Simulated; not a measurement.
# Magnetic order in a calculation of Mn₃CGe

Mn₃CGe in the cubic space group Pm3̄m. Collinear spins, LDA. Red arrows stand for moments up, blue ones for moments down; the arrows' direction in space is only a way to draw them. Other atoms are drawn small. Thin lines mark a cell that repeats in the calculation.

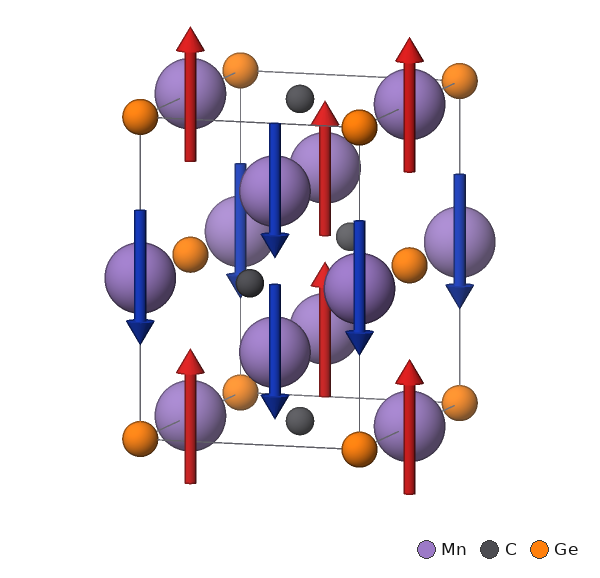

The Mn atoms carry 0.77 to 1.22 μB each, as the program attributes them to the atoms. Counted once each, as many moments point up as down, so the order is antiferromagnetic; the picture shows some atoms more than once. Seen from any one Mn atom, of the 8 Mn at 2.68 Å, 4 are parallel and 4 antiparallel; of the 6 Mn at 3.79 Å, 2 are parallel and 4 antiparallel; of the 16 Mn at 4.65 Å, 8 are parallel and 8 antiparallel. One run doesn't tell whether another order has a lower energy.

The run (SCF, LDA, spin-polarised, Mn3GeC, 10 atoms, k-mesh 12×6×12, cutoff 420 eV) took 44 s on 4 threads of Intel Xeon 6975P-C (Granite Rapids), shared host.
